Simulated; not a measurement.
# Preparing CaC2 (C2/m) as a host crystal, part 3 of 3

Aim: the runs on the perfect crystal CaC2 (C2/m) that a defect calculation needs first.

Plane-wave PAW DFT, PBEsol; single point of the host's primitive cell on a dense mesh (the session's first sound run).

So far: Set-up; Primitive cell on a dense mesh; Self-consistent run; Defect free supercell relaxed from its symmetric sites.

## (5) Defect free supercell relaxed from displaced atoms

This step: plane-wave PAW DFT, PBEsol; relaxation of the defect-free supercell from random displacements, a test of the host's stability.

The input, pristine.rattled/input.yaml:

```yaml
crystal:
  lattice:
    - [0.0, -15.1106231269, 0.0]
    - [-10.6062126417, 5.6664836726, -0.0045934021]
    - [4.2698249281, 0.0, -14.0562561208]
  atoms:
    - { symbol: Ca, position: [0.0501781129, 0.1338083011, 0.1233089694] }
    - { symbol: Ca, position: [0.1998218871, 0.1995250323, 0.3766910306] }
    - { symbol: C, position: [0.2299362455, 0.2798299879, 0.2173081134] }
    - { symbol: C, position: [0.0200637545, 0.0535033454, 0.2826918866] }
    - { symbol: C, position: [0.1372812448, 0.0327499862, 0.470508644] }
    - { symbol: C, position: [0.1127187552, 0.3005833472, 0.029491356] }
    - { symbol: Ca, position: [0.0501781129, 0.1338083011, 0.6233089694] }
    - { symbol: Ca, position: [0.1998218871, 0.1995250323, 0.8766910306] }
    - { symbol: C, position: [0.2299362455, 0.2798299879, 0.7173081134] }
    - { symbol: C, position: [0.0200637545, 0.0535033454, 0.7826918866] }
    - { symbol: C, position: [0.1372812448, 0.0327499862, 0.970508644] }
    - { symbol: C, position: [0.1127187552, 0.3005833472, 0.529491356] }
    - { symbol: Ca, position: [0.0501781129, 0.4671416344, 0.1233089694] }
    - { symbol: Ca, position: [0.1998218871, 0.5328583656, 0.3766910306] }
    - { symbol: C, position: [0.2299362455, 0.6131633213, 0.2173081134] }
    - { symbol: C, position: [0.0200637545, 0.3868366787, 0.2826918866] }
    - { symbol: C, position: [0.1372812448, 0.3660833195, 0.470508644] }
    - { symbol: C, position: [0.1127187552, 0.6339166805, 0.029491356] }
    - { symbol: Ca, position: [0.0501781129, 0.4671416344, 0.6233089694] }
    - { symbol: Ca, position: [0.1998218871, 0.5328583656, 0.8766910306] }
    - { symbol: C, position: [0.2299362455, 0.6131633213, 0.7173081134] }
    - { symbol: C, position: [0.0200637545, 0.3868366787, 0.7826918866] }
    - { symbol: C, position: [0.1372812448, 0.3660833195, 0.970508644] }
    - { symbol: C, position: [0.1127187552, 0.6339166805, 0.529491356] }
    - { symbol: Ca, position: [0.0501781129, 0.8004749677, 0.1233089694] }
    - { symbol: Ca, position: [0.1998218871, 0.8661916989, 0.3766910306] }
    - { symbol: C, position: [0.2299362455, 0.9464966546, 0.2173081134] }
    - { symbol: C, position: [0.0200637545, 0.7201700121, 0.2826918866] }
    - { symbol: C, position: [0.1372812448, 0.6994166528, 0.470508644] }
    - { symbol: C, position: [0.1127187552, 0.9672500138, 0.029491356] }
[... 108 atom lines left out ...]
    - { symbol: Ca, position: [0.8001781129, 0.8004749677, 0.6233089694] }
    - { symbol: Ca, position: [0.9498218871, 0.8661916989, 0.8766910306] }
    - { symbol: C, position: [0.9799362455, 0.9464966546, 0.7173081134] }
    - { symbol: C, position: [0.7700637545, 0.7201700121, 0.7826918866] }
    - { symbol: C, position: [0.8872812448, 0.6994166528, 0.970508644] }
    - { symbol: C, position: [0.8627187552, 0.9672500138, 0.529491356] }
basis:
  ecutwfc: 420
  xc_grid: 2
hamiltonian:
  xc: pbesol
kpoints:
  mp_grid: { grid: [1, 1, 1] }
scf:
  occupations: { method: fermi_dirac, width: 0.01 }
  max_iter: 80
output:
  forces: true
relax:
  f_tol: 0.01
  max_steps: 120
  random_displacement: { amplitude: 0.08, seed: 57 }
checkpoint:
  write: "../pristine.rattled.run"
  compress: false
  write_wavefunctions: false
  write_every: 100000
```

On the command line:

```sh
$ dft run input.yaml --threads 4 --pin off --max-ram 7536MiB --backend cpu --events-out ev --progress --plain --runs-dir out
```

Numbers of over 12 decimals in the logs are rounded to 6 here.

What it wrote:

```text
[...]
Crystal: 144 atoms, lattice volume = 2253.043 Å³
Basis set: ecut = 420 eV, 44029 PW (Γ), exchange–correlation on 216×162×200 points (8 copies of the dense FFT grid, shifted against one another)
Bands: 576, of which v1, the nominal top of the filled ones, is band 432 counted from 1 (431 counted from 0)
Symmetry: 1 space group operations
k-points: 1
[...]
SCF iter   1: F=—  HF=-109764.388422 eV  |F-HF|=—  |Δ(HF+E_count)|=         —  Δρ=6.43e-3  dr2=1.10e0  ethr=1.77e-3  ⟨swp⟩=5.0  Hψ=2080  notcnv=0  defer=118
[...]
SCF iter   7: F=-109764.117985 eV  HF=-109764.117985 eV  |F-HF|=4.90e-9  |Δ(HF+E_count)|=   5.20e-7  Δρ=1.71e-6  dr2=8.46e-8  ethr=2.89e-10  ⟨swp⟩=3.0  Hψ=1252  notcnv=0
SCF 1 converged in 7 iterations: F = -109764.117985 eV  dr2 = 8.46e-8
[...]
relax step   1: F+E_penalty+E_count = -109764.11798465 eV  Δ(F+E_penalty+E_count) = +0.000e0 eV  max|allowed force component| = 8.569e0 eV/Å  Δτ_max = 0.0000 Å  (7 SCF iters, dr2 threshold 2.50e-6 eV, accepted)
[... the SCF cycles and remarks between the steps are left out from here to the last step ...]
relax step   2: F+E_penalty+E_count = -109769.76014114 eV  Δ(F+E_penalty+E_count) = -5.642e0 eV  max|allowed force component| = 1.793e0 eV/Å  Δτ_max = 0.1936 Å  (7 SCF iters, dr2 threshold 1.00e-4 eV, accepted)
relax step   3: F+E_penalty+E_count = -109771.30138432 eV  Δ(F+E_penalty+E_count) = -1.541e0 eV  max|allowed force component| = 4.398e-2 eV/Å  Δτ_max = 0.1222 Å  (7 SCF iters, dr2 threshold 1.00e-4 eV, accepted)
relax step   4: F+E_penalty+E_count = -109771.30138738 eV  Δ(F+E_penalty+E_count) = -3.061e-6 eV  max|allowed force component| = 4.375e-2 eV/Å  Δτ_max = 0.0000 Å  (4 SCF iters, accepted)
relax step   5: F+E_penalty+E_count = -109771.30722477 eV  Δ(F+E_penalty+E_count) = -5.837e-3 eV  max|allowed force component| = 7.784e-3 eV/Å  Δτ_max = 0.0165 Å  (8 SCF iters, dr2 threshold 1.20e-7 eV, accepted)
[...]
SCF iter   3: F=-109771.307225 eV  HF=-109771.307225 eV  |F-HF|=1.38e-9  |Δ(HF+E_count)|=   1.18e-9  Δρ=3.10e-7  dr2=2.21e-9  ethr=2.03e-12  ⟨swp⟩=1.0  Hψ=1236  notcnv=0
SCF 6 converged in 3 iterations: F = -109771.307225 eV  dr2 = 2.21e-9
relax step   6: F+E_penalty+E_count = -109771.30722484 eV  Δ(F+E_penalty+E_count) = -6.758e-8 eV  max|allowed force component| = 7.784e-3 eV/Å  Δτ_max = 0.0000 Å  (3 SCF iters, accepted)
SCF converged after 3 iterations
Free energy (F): -109771.307225 eV
[...]
Internal energy: -109771.307225 eV  (E = F + TS)
E sigma→0 (E₀):  -109771.307225 eV
Fermi energy:    5.504167 eV
[...]
--- Forces (eV/Å), atoms counted from 1 ---
  atom   1  Ca    -0.00023446     0.00137660    -0.00048730
  atom   2  Ca    -0.00037828    -0.00042252     0.00004768
  atom   3  C     -0.00065039     0.00115450     0.00122618
  atom   4  C      0.00053607     0.00116916     0.00011777
  atom   5  C     -0.00015830    -0.00063081     0.00198983
  atom   6  C     -0.00116897    -0.00417802     0.00037862
  atom   7  Ca     0.00010660     0.00065934     0.00064361
  atom   8  Ca    -0.00094297    -0.00042490     0.00061926
  atom   9  C     -0.00112932     0.00013929     0.00048798
  atom  10  C     -0.00086803    -0.00059855     0.00036493
  atom  11  C     -0.00101796     0.00561197     0.00039533
  atom  12  C     -0.00111651    -0.00137778    -0.00261725
  atom  13  Ca    -0.00098628    -0.00000993     0.00035243
  atom  14  Ca     0.00019409    -0.00031513    -0.00034159
  atom  15  C      0.00003257     0.00000138    -0.00058335
  atom  16  C     -0.00005646    -0.00143047    -0.00022883
  atom  17  C      0.00081616     0.00172624     0.00156447
  atom  18  C      0.00152067    -0.00147082     0.00105884
  atom  19  Ca    -0.00124644     0.00071816     0.00102007
  atom  20  Ca     0.00047019    -0.00140544     0.00016038
  atom  21  C     -0.00094264     0.00068593    -0.00098097
  atom  22  C     -0.00076602    -0.00149552     0.00016213
  atom  23  C     -0.00001505     0.00541865    -0.00005506
  atom  24  C     -0.00210919    -0.00580556    -0.00014577
  atom  25  Ca    -0.00010867     0.00045889    -0.00041686
  atom  26  Ca    -0.00088576    -0.00023784    -0.00062652
  atom  27  C      0.00088216     0.00086832     0.00283609
  atom  28  C     -0.00034631    -0.00124723    -0.00036145
  atom  29  C      0.00120814     0.00528354     0.00152938
  atom  30  C     -0.00113218    -0.00283267     0.00099857
  atom  31  Ca     0.00074439     0.00054536     0.00073407
  atom  32  Ca    -0.00028187     0.00019622    -0.00028797
  atom  33  C     -0.00024485    -0.00031591     0.00090676
  atom  34  C     -0.00063013    -0.00379213    -0.00043389
  atom  35  C      0.00012780     0.00166491     0.00049220
  atom  36  C     -0.00015616    -0.00163917    -0.00124888
  atom  37  Ca     0.00081922     0.00087052    -0.00164885
  atom  38  Ca    -0.00002775    -0.00139076    -0.00130274
  atom  39  C      0.00056726     0.00238767    -0.00065683
  atom  40  C     -0.00180145    -0.00097426    -0.00114302
[...]
atom 133  Ca    -0.00012665     0.00208603     0.00081248
  atom 134  Ca    -0.00068550    -0.00208829    -0.00164472
  atom 135  C     -0.00050190     0.00198458     0.00009066
  atom 136  C     -0.00148323    -0.00198887    -0.00141370
  atom 137  C      0.00040101     0.00503597     0.00092783
  atom 138  C     -0.00083126    -0.00650442    -0.00078163
  atom 139  Ca     0.00067352    -0.00161502    -0.00156896
  atom 140  Ca    -0.00047465    -0.00241260     0.00083180
  atom 141  C      0.00114897    -0.00002107     0.00034073
  atom 142  C     -0.00079055    -0.00395785    -0.00109724
  atom 143  C     -0.00004913     0.00607315    -0.00061589
  atom 144  C      0.00203173    -0.00099230     0.00074853
  max |Σ_I F_I| component: 5.50e-6 eV/Å
--- Relaxed structure (6 steps of the walk, 6 accepted, 0 SCFs on fresh bases) ---
  F+E_penalty+E_count = -109771.30722484 eV   max|allowed force component| = 7.784e-3 eV/Å
  atoms:
    - { symbol: Ca, position: [0.050469, 0.133747, 0.123121] }
    - { symbol: Ca, position: [0.200006, 0.199735, 0.376628] }
    - { symbol: C, position: [0.230186, 0.279914, 0.217249] }
    - { symbol: C, position: [0.020342, 0.053612, 0.282496] }
    - { symbol: C, position: [0.137267, 0.033043, 0.470535] }
    - { symbol: C, position: [0.113055, 0.300412, 0.029208] }
    - { symbol: Ca, position: [0.050413, 0.133821, 0.623169] }
    - { symbol: Ca, position: [0.200109, 0.199696, 0.876657] }
    - { symbol: C, position: [0.230133, 0.279920, 0.717245] }
    - { symbol: C, position: [0.020415, 0.053635, 0.782575] }
    - { symbol: C, position: [0.137472, 0.032920, 0.970516] }
    - { symbol: C, position: [0.113054, 0.300409, 0.529179] }
    - { symbol: Ca, position: [0.050437, 0.467100, 0.123139] }
    - { symbol: Ca, position: [0.199986, 0.533051, 0.376596] }
    - { symbol: C, position: [0.230111, 0.613231, 0.217206] }
    - { symbol: C, position: [0.020206, 0.386950, 0.282530] }
    - { symbol: C, position: [0.137322, 0.366419, 0.470542] }
    - { symbol: C, position: [0.113155, 0.633887, 0.029270] }
    - { symbol: Ca, position: [0.050373, 0.467065, 0.623150] }
    - { symbol: Ca, position: [0.200076, 0.533072, 0.876625] }
    - { symbol: C, position: [0.230095, 0.613246, 0.717221] }
    - { symbol: C, position: [0.020322, 0.386947, 0.782590] }
    - { symbol: C, position: [0.137507, 0.366390, 0.970549] }
    - { symbol: C, position: [0.112932, 0.633773, 0.529261] }
    - { symbol: Ca, position: [0.050458, 0.800455, 0.123193] }
    - { symbol: Ca, position: [0.199974, 0.866315, 0.376588] }
    - { symbol: C, position: [0.230205, 0.946570, 0.217249] }
    - { symbol: C, position: [0.020208, 0.720237, 0.282556] }
    - { symbol: C, position: [0.137463, 0.699741, 0.470595] }
    - { symbol: C, position: [0.113049, 0.967059, 0.029250] }
    - { symbol: Ca, position: [0.050420, 0.800547, 0.623210] }
    - { symbol: Ca, position: [0.200043, 0.866332, 0.876538] }
    - { symbol: C, position: [0.230136, 0.946607, 0.717246] }
    - { symbol: C, position: [0.020210, 0.720302, 0.782532] }
    - { symbol: C, position: [0.137442, 0.699754, 0.970541] }
    - { symbol: C, position: [0.113056, 0.967115, 0.529223] }
    - { symbol: Ca, position: [0.300441, 0.133855, 0.123118] }
    - { symbol: Ca, position: [0.449976, 0.199754, 0.376581] }
    - { symbol: C, position: [0.480178, 0.280006, 0.217219] }
    - { symbol: C, position: [0.270246, 0.053646, 0.282541] }
    - { symbol: C, position: [0.387285, 0.033022, 0.470458] }
    - { symbol: C, position: [0.362993, 0.300593, 0.029248] }
    - { symbol: Ca, position: [0.300424, 0.133891, 0.623128] }
    - { symbol: Ca, position: [0.450101, 0.199847, 0.876642] }
    - { symbol: C, position: [0.480103, 0.279995, 0.717194] }
    - { symbol: C, position: [0.270391, 0.053695, 0.782530] }
    - { symbol: C, position: [0.387427, 0.033150, 0.970559] }
    - { symbol: C, position: [0.363094, 0.300526, 0.529158] }
    - { symbol: Ca, position: [0.300437, 0.467232, 0.123152] }
    - { symbol: Ca, position: [0.450032, 0.533096, 0.376512] }
    - { symbol: C, position: [0.480140, 0.613286, 0.217182] }
    - { symbol: C, position: [0.270237, 0.386986, 0.282551] }
    - { symbol: C, position: [0.387412, 0.366539, 0.470523] }
    - { symbol: C, position: [0.363088, 0.633901, 0.029202] }
    - { symbol: Ca, position: [0.300409, 0.467194, 0.623163] }
    - { symbol: Ca, position: [0.450094, 0.533115, 0.876590] }
    - { symbol: C, position: [0.480144, 0.613332, 0.717202] }
    - { symbol: C, position: [0.270335, 0.386975, 0.782562] }
    - { symbol: C, position: [0.387627, 0.366536, 0.970566] }
    - { symbol: C, position: [0.362994, 0.633803, 0.529181] }
    - { symbol: Ca, position: [0.300508, 0.800533, 0.123161] }
    - { symbol: Ca, position: [0.450017, 0.866403, 0.376539] }
[...]
- { symbol: Ca, position: [0.300453, 0.800555, 0.623174] }
    - { symbol: Ca, position: [0.450106, 0.866550, 0.876623] }
[...]
- { symbol: Ca, position: [0.550510, 0.134003, 0.123182] }
    - { symbol: Ca, position: [0.699958, 0.199790, 0.376564] }
[...]
- { symbol: Ca, position: [0.550338, 0.133855, 0.623049] }
    - { symbol: Ca, position: [0.700067, 0.199802, 0.876504] }
[...]
- { symbol: Ca, position: [0.550520, 0.467314, 0.123219] }
    - { symbol: Ca, position: [0.700067, 0.533182, 0.376614] }
[...]
- { symbol: Ca, position: [0.550458, 0.467260, 0.623123] }
    - { symbol: Ca, position: [0.700118, 0.533071, 0.876504] }
[...]
- { symbol: Ca, position: [0.550545, 0.800605, 0.123103] }
    - { symbol: Ca, position: [0.700019, 0.866542, 0.376652] }
[...]
- { symbol: Ca, position: [0.550381, 0.800499, 0.623106] }
    - { symbol: Ca, position: [0.700035, 0.866438, 0.876625] }
[...]
- { symbol: Ca, position: [0.800519, 0.133870, 0.123208] }
    - { symbol: Ca, position: [0.949982, 0.199645, 0.376527] }
[...]
- { symbol: Ca, position: [0.800365, 0.133858, 0.623244] }
    - { symbol: Ca, position: [0.950087, 0.199686, 0.876611] }
[...]
- { symbol: Ca, position: [0.800488, 0.467135, 0.123114] }
    - { symbol: Ca, position: [0.950016, 0.533050, 0.376652] }
[...]
- { symbol: Ca, position: [0.800466, 0.467189, 0.623061] }
    - { symbol: Ca, position: [0.950093, 0.533119, 0.876645] }
    - { symbol: C, position: [0.980204, 0.613223, 0.717240] }
    - { symbol: C, position: [0.770461, 0.387024, 0.782427] }
    - { symbol: C, position: [0.887421, 0.366371, 0.970500] }
    - { symbol: C, position: [0.863107, 0.633874, 0.529190] }
    - { symbol: Ca, position: [0.800454, 0.800450, 0.123128] }
    - { symbol: Ca, position: [0.949950, 0.866381, 0.376538] }
    - { symbol: C, position: [0.980174, 0.946534, 0.217203] }
    - { symbol: C, position: [0.770130, 0.720327, 0.282530] }
    - { symbol: C, position: [0.887416, 0.699859, 0.470538] }
    - { symbol: C, position: [0.862988, 0.967109, 0.029232] }
    - { symbol: Ca, position: [0.800376, 0.800573, 0.623118] }
    - { symbol: Ca, position: [0.949980, 0.866353, 0.876570] }
    - { symbol: C, position: [0.980066, 0.946620, 0.717221] }
    - { symbol: C, position: [0.770171, 0.720313, 0.782460] }
    - { symbol: C, position: [0.887439, 0.699698, 0.970488] }
    - { symbol: C, position: [0.863085, 0.967349, 0.529294] }
```

Elapsed: 88 s, on 4 threads of Intel Xeon Platinum 8559C (Emerald Rapids), shared host; peak memory 3.3 GiB.

Relaxation path:

```tsv
step	energy less that of the first step (eV)	largest force component (eV/Å)
1	0.0000	8.5692
2	-5.6422	1.7930
3	-7.1834	0.0440
4	-7.1834	0.0437
5	-7.1892	0.0078
6	-7.1892	0.0078
```

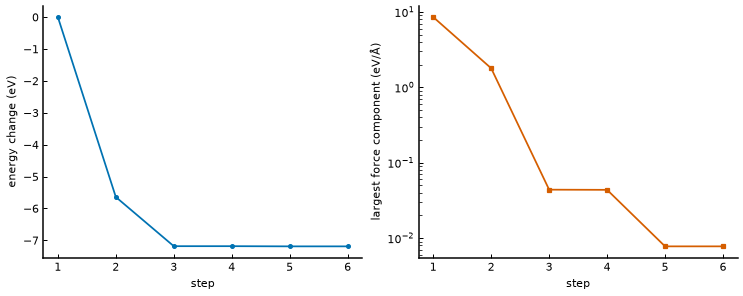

Energy and largest force along the relaxation.

The relaxation ends 50 meV an atom lower than the displaced start, with a largest force component of 0.0078 eV/Å.

## (6) What came out

```json
{
 "supercell relaxed in its symmetry less the displaced and relaxed one": "0.000 eV",
 "energy an atom at the zone centre alone less that on the dense mesh": "0.001 eV"
}
```

What this shows: Step 5: The energy fell by 7.189 eV from the randomly displaced start; against the sites as typed, C77 ends farthest off, by 0.01 Å, once the mean shift is taken out. The displaced cell ends within 0.01 eV of the symmetric one relaxed in its symmetry, so no lower structure shows in this supercell. All at zero temperature.

[Logs are printed without paths, hosts, clocks, repeated set-up lines and the standing remarks that a program may print on its own settings, such as how far it seeks lower states.]

[Hosts, paths, dates, database ids (printed as entryN), source tags and the programs' standing remarks are cut or masked in the printed files.]

[Runs of the host that timed out are not shown.]

[For some hosts the program warned that the k-mesh of the response run may be too coarse for force constants and the static dielectric constant; such warnings are not always shown.]
